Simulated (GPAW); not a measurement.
**Cost against accuracy in the optics of WS2 (model structure)**

How far do the settings move the optical read-outs of WS2 (model structure)? The structure is a model built here, which may or may not match a known phase. The cell given below was relaxed beforehand with the unnamed code.

Calculated with GPAW 26.7.0; DFT, PBE, plane-wave PAW (GPAW data sets), scalar-relativistic, RPA, optical limit.

**1. Starting point**

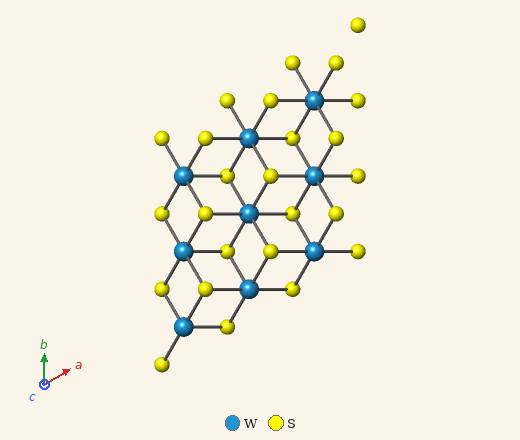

The starting structure, seen from above (tungsten blue, sulfur yellow). 3×3×1 cells are drawn. Bonds to atoms that aren't drawn are left out. Some periodic images of atoms are drawn too.

The cell holds 3 atoms: 1 W and 2 S. Cell: a = 3.212 Å, b = 3.212 Å, c = 19.057 Å, α = 90.0°, β = 90.0°, γ = 60.0°. All Mo replaced by W in a single layer of MoS2. Vacuum lies along c.

Structure file:

```xyz
3
Lattice="3.2124 0.0000 0.0000 1.6062 2.7820 0.0000 0.0000 0.0000 19.0575" Properties=species:S:1:pos:R:3
W     1.6062    0.9273    9.5287
S     4.8186    2.7820    7.9530
S     3.2124    1.8547   11.1045
```

**2. Bands for the response**

At the fixed density, many empty bands are solved on the mesh of the response, since the spectrum sums over them.

This step: DFT, PBE, plane-wave PAW (GPAW data sets), scalar-relativistic, bands at fixed density (GPAW 26.7.0).

Contents of nscf.py:

```python
from ase.dft.bandgap import bandgap
from gpaw import GPAW, FermiDirac

calc = GPAW('gs.gpw').fixed_density(kpts={'size': (24, 24, 1), 'gamma': True}, nbands=38, convergence={'bands': 32},
                                    occupations=FermiDirac(0.05), txt='nscf.txt')
print('gap (eV)', bandgap(calc, output=None)[0])
print('direct gap (eV)', bandgap(calc, direct=True, output=None)[0])
calc.write('full.gpw', mode='all')
```

Command:

```bash
OMP_NUM_THREADS=1 python nscf.py
```

Numbers of over 12 decimals in the logs are rounded to 6 here.

Log:

```text
Diagonalizing LCAO Hamiltonian
Converting LCAO to pw mode
convergence criteria:
- Maximum integral of absolute [eigenst]ate change: 4e-08 eV^2 / valence electron
maximum number of iterations: 150

SCF iterations
|iter     |      energy | eigst |  dens |
|iter:   1||             | +2.82 |       |
|iter:   2||             | +1.33 |       |
|iter:   3||             | +0.14 |       |
[...]
|iter:  11||             | -6.51 |       |
|iter:  12||             | -7.17 |       |
|iter:  13||             | -7.71c|       |
SCF steps: 13
  __  _  _
 | _ |_)|_||  |
 |__||  | ||/\| - 26.7.0

Versions:
  Python: 3.12.14
  ASE:    3.29.0
  Numpy:  2.5.5
  Scipy:  1.18.1
  Libxc:  7.0.0

Input parameters:
  mode=PW(ecut=500.0),
  convergence={'bands': 32},
  gpts=array([ 18,  18, 100]),
  kpts=MonkhorstPack(size=(24, 24, 1), gamma=True),
  maxiter=150,
  nbands=38,
  occupations=Occupations(name='fermi-dirac', width=0.05, fixmagmom=False),
  parallel={},
  xc=XC(name='PBE')

--- standard output ---
gap (eV) 0.0
direct gap (eV) 0.0
```

Wall time 3.1 min (1 thread of Arm Neoverse V2, shared host); peak memory 0.41 GiB.

**3. Dielectric function, RPA**

Transitions between filled and empty bands, summed over the zone, give the optical response, so mesh, band count and broadening shape it.

The induced potential is part of this response.

This step: DFT, PBE, plane-wave PAW (GPAW data sets), scalar-relativistic, RPA, optical limit (GPAW 26.7.0).

Contents of df.py:

```python
from gpaw.response.df import DielectricFunction

df = DielectricFunction('full.gpw', frequencies={'type': 'nonlinear', 'domega0': 0.03, 'omega2': 8},
                        ecut=50,
                        eta=0.1,
                        nbands=32,
                        truncation='2D',
                        rate=0.2,
                        txt='df.txt')
for direction in ['x', 'z']:
    df.get_polarizability(xc='RPA', direction=direction, filename=f'df_{direction}.csv')
```

Command:

```bash
OMP_NUM_THREADS=1 python df.py
```

Log:

```text
Using integrator: PointIntegrator
NonLinearFrequencyDescriptor(from 0.000 to 89.005 eV, 530 points)
Nonperiodic BCs:  [False False  True]
Using integrator: PointIntegrator
NonLinearFrequencyDescriptor(from 0.000 to 89.005 eV, 530 points)
Nonperiodic BCs:  [False False  True]
Using integrator: PointIntegrator

Calculating chi0 body with:
    Ground state adapter containing:
    Number of spins: 1
    Number of kpoints: 576
    Number of irreducible kpoints: 61
    Number of completely occupied states: 12
    Number of partially occupied states: 15

[...]
Integral kind: spectral function wings

Calculating drude chi0 with:
    Number of frequency points:530
    Plasma frequency decay rate: 0.2 eV

    Ground state adapter containing:
    Number of spins: 1
    Number of kpoints: 576
    Number of irreducible kpoints: 61
    Number of completely occupied states: 12
    Number of partially occupied states: 15

Symmetries of q_c:
    Direct symmetries (Uq -> q): 6
    Indirect symmetries (TUq -> q): 6
In total 12 allowed symmetries.

61 groups of equivalent kpoints. 89.409722% reduction.

Integral kind: intraband
Plasma frequency:
[[2.34+0.j 0.  +0.j 0.  -0.j]
 [0.  +0.j 2.34+0.j 0.  +0.j]
 [0.  -0.j 0.  +0.j 0.02+0.j]]
```

It took 31 s on 1 thread; peak memory 0.65 GiB.

Read-outs, printed or worked out from the files:

| Property | Result |
| --- | --- |
| strongest absorbance peak | 6.677 eV |
| peak absorbance | 17.24 % |

The absorbance of the free sheet, E ∥ x has structure finer than the step of the table below, so its rows give means over 0.5 eV, whole bins alone (the curve runs from 0.619 to 10.9 eV). Peaks (eV: height): 1.04: 11.2, 5.17: 15.9, 6.66: 17.2, 9.09: 12.3, 10.03: 10.9.

Absorbance of the free sheet, E ∥ x against photon energy; means over each step:

| photon energy (eV) | absorbance of the free sheet, E ∥ x (%) |
| --- | --- |
| 1.0 | 9.63 |
| 1.5 | 5.84 |
| 2.0 | 4.04 |
| 2.5 | 4.44 |
| 3.0 | 4.69 |
| 3.5 | 5.66 |
| 4.0 | 5.50 |
| 4.5 | 8.13 |
| 5.0 | 13.3 |
| 5.5 | 13.5 |
| 6.0 | 13.2 |
| 6.5 | 15.8 |
| 7.0 | 15.1 |
| 7.5 | 11.4 |
| 8.0 | 8.01 |
| 8.5 | 9.59 |
| 9.0 | 11.5 |
| 9.5 | 10.1 |
| 10.0 | 10.6 |
| 10.5 | 9.61 |

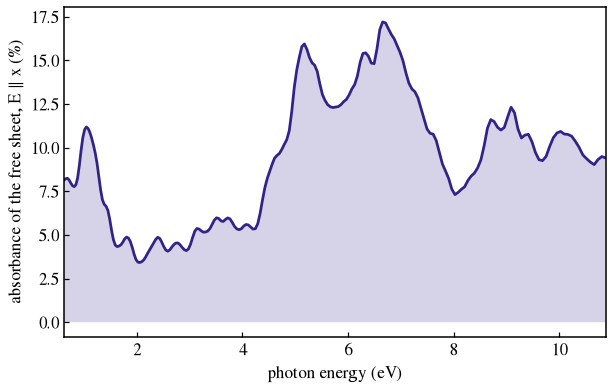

Absorbance of the free sheet, E ∥ x, plotted against photon energy.

**4. Tetrahedron sum**

Another way to do the sum over the zone.

df.py, as its differences from that of step 3:

```diff
@@ -7,5 +7,6 @@
                         truncation='2D',
+                        integrationmode='tetrahedron integration',
                         rate=0.2,
                         txt='df.txt')
-for direction in ['x', 'z']:
+for direction in ['x']:
     df.get_polarizability(xc='RPA', direction=direction, filename=f'df_{direction}.csv')
```

Command:

```bash
OMP_NUM_THREADS=1 python df.py
```

Log:

```text
Using integrator: TetrahedronIntegrator
NonLinearFrequencyDescriptor(from 0.000 to 89.005 eV, 530 points)
Nonperiodic BCs:  [False False  True]
Using integrator: TetrahedronIntegrator
NonLinearFrequencyDescriptor(from 0.000 to 89.005 eV, 530 points)
Nonperiodic BCs:  [False False  True]
Using integrator: TetrahedronIntegrator

Calculating chi0 body with:
    Ground state adapter containing:
    Number of spins: 1
    Number of kpoints: 576
    Number of irreducible kpoints: 61
    Number of completely occupied states: 12
    Number of partially occupied states: 15

[...]
In total 12 allowed symmetries.

61 groups of equivalent kpoints. 89.409722% reduction.

Calculating drude chi0 with:
    Number of frequency points:530
    Plasma frequency decay rate: 0.2 eV

    Ground state adapter containing:
    Number of spins: 1
    Number of kpoints: 576
    Number of irreducible kpoints: 61
    Number of completely occupied states: 12
    Number of partially occupied states: 15

Symmetries of q_c:
    Direct symmetries (Uq -> q): 6
    Indirect symmetries (TUq -> q): 6
In total 12 allowed symmetries.

61 groups of equivalent kpoints. 89.409722% reduction.

Plasma frequency:
[[1.69+0.j 0.  +0.j 0.  +0.j]
 [0.  +0.j 1.69+0.j 0.  +0.j]
 [0.  -0.j 0.  +0.j 0.  +0.j]]
```

Wall time 55 s (1 thread); peak memory 0.66 GiB.

Numbers from this step:

| Property | Result |
| --- | --- |
| strongest absorbance peak | 6.710 eV |
| peak absorbance | 17.06 % |

The tetrahedron sum gives smoother curves; where it departs from the point sum, at least one of the two isn't converged on this mesh.

The absorbance of the free sheet has structure finer than the step of the table below, so its rows give means over 0.5 eV, whole bins alone (the curve runs from 0.619 to 10.9 eV). Peaks (eV: height): base run 1.04: 11.2, 5.17: 15.9, 6.66: 17.2, 9.09: 12.3, 10.03: 10.9; tetrahedron sum 1.11: 10.0, 5.22: 15.2, 6.71: 17.1, 9.09: 12.7.

The runs together. Table of absorbance of the free sheet by photon energy; means over each step:

| photon energy (eV) | base run (%) | tetrahedron sum (%) |
| --- | --- | --- |
| 1.0 | 9.63 | 8.62 |
| 1.5 | 5.84 | 5.68 |
| 2.0 | 4.04 | 3.45 |
| 2.5 | 4.44 | 4.10 |
| 3.0 | 4.69 | 4.77 |
| 3.5 | 5.66 | 5.81 |
| 4.0 | 5.50 | 5.74 |
| 4.5 | 8.13 | 7.53 |
| 5.0 | 13.3 | 12.6 |
| 5.5 | 13.5 | 13.3 |
| 6.0 | 13.2 | 13.3 |
| 6.5 | 15.8 | 15.7 |
| 7.0 | 15.1 | 15.0 |
| 7.5 | 11.4 | 11.7 |
| 8.0 | 8.01 | 8.21 |
| 8.5 | 9.59 | 9.80 |
| 9.0 | 11.5 | 12.0 |
| 9.5 | 10.1 | 10.2 |
| 10.0 | 10.6 | 10.2 |
| 10.5 | 9.61 | 9.26 |

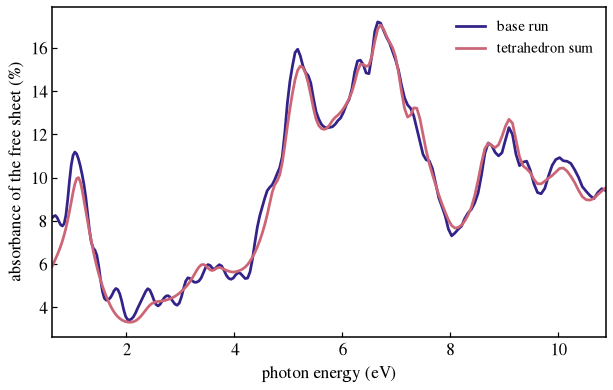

Absorbance of the free sheet against photon energy.

The strongest peak goes from 6.68 to 6.71 eV, at about the same cost with the bands' step included (this step alone took 55 s, against 31 s). The two runs hold different numbers of directions, so their times don't compare closely.

**5. Broadening, 0.02 eV**

Only the lines' width or shape changes, not the transitions.

df.py, as its differences from that of step 4:

```diff
@@ -4,6 +4,5 @@
                         ecut=50,
-                        eta=0.1,
+                        eta=0.02,
                         nbands=32,
                         truncation='2D',
-                        integrationmode='tetrahedron integration',
                         rate=0.2,
```

Command:

```bash
OMP_NUM_THREADS=1 python df.py
```

Log:

```text
Using integrator: PointIntegrator
NonLinearFrequencyDescriptor(from 0.000 to 89.005 eV, 530 points)
Nonperiodic BCs:  [False False  True]
Using integrator: PointIntegrator
NonLinearFrequencyDescriptor(from 0.000 to 89.005 eV, 530 points)
Nonperiodic BCs:  [False False  True]
Using integrator: PointIntegrator

Calculating chi0 body with:
    Ground state adapter containing:
    Number of spins: 1
    Number of kpoints: 576
    Number of irreducible kpoints: 61
    Number of completely occupied states: 12
    Number of partially occupied states: 15

[...]
Integral kind: spectral function wings

Calculating drude chi0 with:
    Number of frequency points:530
    Plasma frequency decay rate: 0.2 eV

    Ground state adapter containing:
    Number of spins: 1
    Number of kpoints: 576
    Number of irreducible kpoints: 61
    Number of completely occupied states: 12
    Number of partially occupied states: 15

Symmetries of q_c:
    Direct symmetries (Uq -> q): 6
    Indirect symmetries (TUq -> q): 6
In total 12 allowed symmetries.

61 groups of equivalent kpoints. 89.409722% reduction.

Integral kind: intraband
Plasma frequency:
[[2.34+0.j 0.  +0.j 0.  -0.j]
 [0.  +0.j 2.34+0.j 0.  +0.j]
 [0.  -0.j 0.  +0.j 0.02+0.j]]
```

It took 31 s on 1 thread; peak memory 0.65 GiB.

The sum runs over mesh points 0.09 Å⁻¹ apart with no interpolation, so peaks are partly noise of the mesh, and the Drude plasma energy, a sum over the Fermi surface, isn't converged.

The absorbance of the free sheet has structure finer than the step of the table below, so its rows give means over 0.5 eV, whole bins alone (the curve runs from 0.619 to 10.9 eV). Peaks (eV: height): base run 1.04: 11.2, 5.17: 15.9, 6.66: 17.2, 9.09: 12.3, 10.03: 10.9; broadening, 0.02 eV 1.04: 14.4, 5.12: 19.8, 6.28: 17.7, 6.60: 20.8, 8.70: 13.3, 9.09: 15.2, 10.03: 12.0.

The runs together. Absorbance of the free sheet against photon energy; means over each step:

| photon energy (eV) | base run (%) | broadening, 0.02 eV (%) |
| --- | --- | --- |
| 1.0 | 9.63 | 10.5 |
| 1.5 | 5.84 | 5.02 |
| 2.0 | 4.04 | 3.74 |
| 2.5 | 4.44 | 4.43 |
| 3.0 | 4.69 | 4.62 |
| 3.5 | 5.66 | 5.69 |
| 4.0 | 5.50 | 5.09 |
| 4.5 | 8.13 | 8.00 |
| 5.0 | 13.3 | 14.1 |
| 5.5 | 13.5 | 13.6 |
| 6.0 | 13.2 | 13.0 |
| 6.5 | 15.8 | 16.6 |
| 7.0 | 15.1 | 15.5 |
| 7.5 | 11.4 | 11.4 |
| 8.0 | 8.01 | 7.13 |
| 8.5 | 9.59 | 9.62 |
| 9.0 | 11.5 | 11.8 |
| 9.5 | 10.1 | 9.71 |
| 10.0 | 10.6 | 10.9 |
| 10.5 | 9.61 | 9.42 |

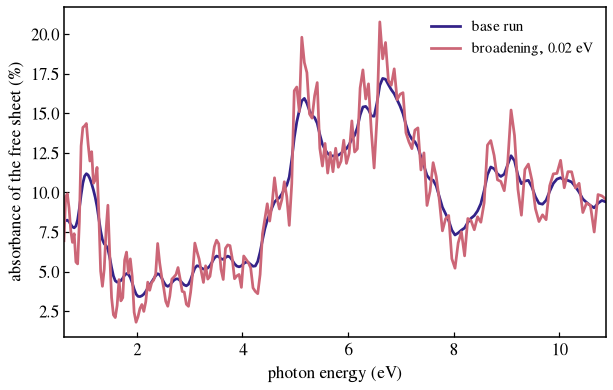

Absorbance of the free sheet, plotted against photon energy.

**6. Another setting tried**

In this try the input is made faulty on purpose, to show what that does.

df.py, as its differences from that of step 5:

```diff
@@ -4,3 +4,3 @@
                         ecut=50,
-                        eta=0.02,
+                        eta=0.005,
                         nbands=32,
```

Command:

```bash
OMP_NUM_THREADS=1 python df.py
```

Log:

```text
Using integrator: PointIntegrator
NonLinearFrequencyDescriptor(from 0.000 to 89.005 eV, 530 points)
Nonperiodic BCs:  [False False  True]
Using integrator: PointIntegrator
NonLinearFrequencyDescriptor(from 0.000 to 89.005 eV, 530 points)
Nonperiodic BCs:  [False False  True]
Using integrator: PointIntegrator

Calculating chi0 body with:
    Ground state adapter containing:
    Number of spins: 1
    Number of kpoints: 576
    Number of irreducible kpoints: 61
    Number of completely occupied states: 12
    Number of partially occupied states: 15

    Linear response parametrization:
    q_c: [0.0, 0.0, 0.0]
    Number of frequency points: 530
    Planewave cutoff: 50.0
    Number of bands: 32
    Number of planewaves: 123
    Broadening (eta): 0.005

Integrating chi0 body.

Symmetries of q_c:
    Direct symmetries (Uq -> q): 6
    Indirect symmetries (TUq -> q): 6
In total 12 allowed symmetries.

61 groups of equivalent kpoints. 89.409722% reduction.

Integral kind: spectral function

Calculating chi0 optical extensions with:
    Ground state adapter containing:
    Number of spins: 1
    Number of kpoints: 576
    Number of irreducible kpoints: 61
    Number of completely occupied states: 12
    Number of partially occupied states: 15

    Linear response parametrization:
    Number of frequency points: 530
    Planewave cutoff: 50.0
    Number of bands: 32
    Number of planewaves: 123
    Broadening (eta): 0.005
Integrating chi0 head and wings.

Symmetries of q_c:
    Direct symmetries (Uq -> q): 6
    Indirect symmetries (TUq -> q): 6
In total 12 allowed symmetries.

61 groups of equivalent kpoints. 89.409722% reduction.

Integral kind: spectral function wings

Calculating drude chi0 with:
    Number of frequency points:530
    Plasma frequency decay rate: 0.2 eV

    Ground state adapter containing:
    Number of spins: 1
    Number of kpoints: 576
    Number of irreducible kpoints: 61
    Number of completely occupied states: 12
    Number of partially occupied states: 15

Symmetries of q_c:
    Direct symmetries (Uq -> q): 6
    Indirect symmetries (TUq -> q): 6
In total 12 allowed symmetries.

61 groups of equivalent kpoints. 89.409722% reduction.

Integral kind: intraband
Plasma frequency:
[[2.34+0.j 0.  +0.j 0.  -0.j]
 [0.  +0.j 2.34+0.j 0.  +0.j]
 [0.  -0.j 0.  +0.j 0.02+0.j]]
```

It took 31 s on 1 thread; peak memory 0.65 GiB.

The run finished. A setting was moved off its sound value on purpose, so it serves as a test and not as the result.

The fault put into the input: a broadening far under the mesh's level spacing.

The cure is to go back to the base run's input.

The absorbance of the free sheet has structure finer than the step of the table below, so its rows give means over 0.5 eV, whole bins alone (the curve runs from 0.619 to 10.9 eV). Peaks (eV: height): sound run 1.04: 11.2, 5.17: 15.9, 6.66: 17.2, 9.09: 12.3, 10.03: 10.9; this run 4.98: 18.5, 5.12: 22.5, 5.42: 18.8, 6.28: 18.8, 6.39: 18.2, 6.60: 23.5, 6.71: 21.0.

The runs together. Table of absorbance of the free sheet by photon energy; means over each step:

| photon energy (eV) | sound run (%) | this run (%) |
| --- | --- | --- |
| 1.0 | 9.63 | 10.7 |
| 1.5 | 5.84 | 4.69 |
| 2.0 | 4.04 | 3.70 |
| 2.5 | 4.44 | 4.42 |
| 3.0 | 4.69 | 4.60 |
| 3.5 | 5.66 | 5.69 |
| 4.0 | 5.50 | 4.99 |
| 4.5 | 8.13 | 7.93 |
| 5.0 | 13.3 | 14.1 |
| 5.5 | 13.5 | 13.5 |
| 6.0 | 13.2 | 12.9 |
| 6.5 | 15.8 | 16.6 |
| 7.0 | 15.1 | 15.5 |
| 7.5 | 11.4 | 11.4 |
| 8.0 | 8.01 | 6.88 |
| 8.5 | 9.59 | 9.64 |
| 9.0 | 11.5 | 11.8 |
| 9.5 | 10.1 | 9.57 |
| 10.0 | 10.6 | 11.0 |
| 10.5 | 9.61 | 9.33 |

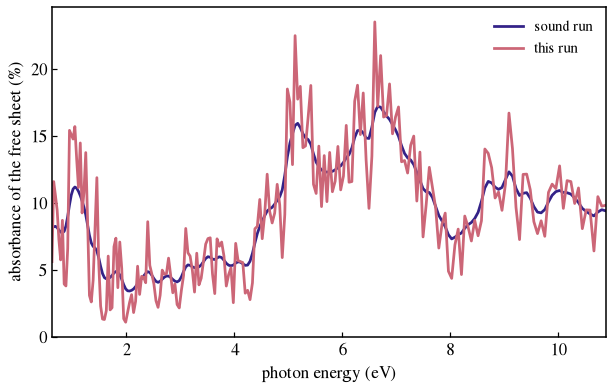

Absorbance of the free sheet against photon energy.

(Continued in part 2 of 2.)

[Machine, clock and banner lines and Python warnings are left out of the logs.]

[Logs are printed without paths, hosts, clocks, repeated set-up lines and the standing remarks that a program may print on its own settings, such as how far it seeks lower states.]

[Hosts, paths, dates, database ids (printed as entryN), source tags and the programs' standing remarks are cut or masked in the printed files.]
